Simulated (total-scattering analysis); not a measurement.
# Heating wurtzite CdS: energy and volume

432 atoms of wurtzite CdS were heated step by step at zero pressure. The method: classical molecular dynamics, Stillinger-Weber II-VI potential (Zhou et al., Phys. Rev. B 88, 085309 (2013)). Each point is an average over 5.2 ps; the energy holds the mean potential energy and 3/2 kT of motion.

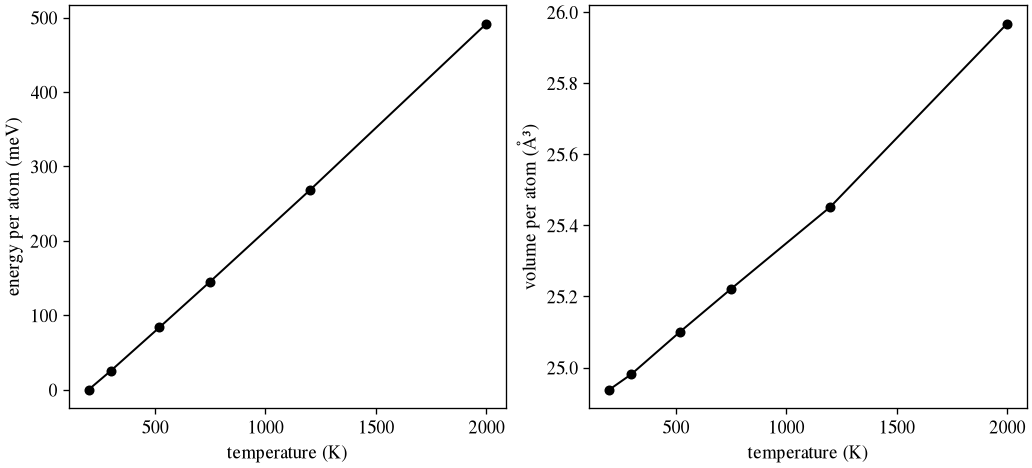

In the crystal the energy rises in a nearly straight line. Up to 750 K its slope is 3.07 k per atom (k is Boltzmann's constant). Classical mechanics gives 3 k for atoms on harmonic springs, half in motion and half in the springs: the rule of Dulong and Petit. Quantum effects, which this run leaves out, would lower it at low temperature. The volume per atom grows with it. A straight line up to 750 K means a linear expansion coefficient of 6.9 × 10⁻⁶ per K (a third of the relative slope of the volume). That is this potential's value, not a measured one. None of the runs shown melted in its few picoseconds. A small perfect crystal without a surface can be heated well beyond its melting point before it melts.

| T (K) | state | energy from the first point (meV/atom) | volume (Å³/atom) |
| --- | --- | --- | --- |
| 200 | crystal | 0.0 | 24.938 |
| 300 | crystal | 25.2 | 24.981 |
| 520 | crystal | 83.6 | 25.100 |
| 750 | crystal | 145.2 | 25.221 |
| 1200 | crystal | 267.8 | 25.452 |
| 2000 | crystal | 491.8 | 25.967 |

Values given without a source come from calculations.

The run (LAMMPS, dynamics of 29091 steps in all, CdS, 432 atoms) took 27 s on 1 thread of AMD EPYC 7R43 (Zen 3), shared host.
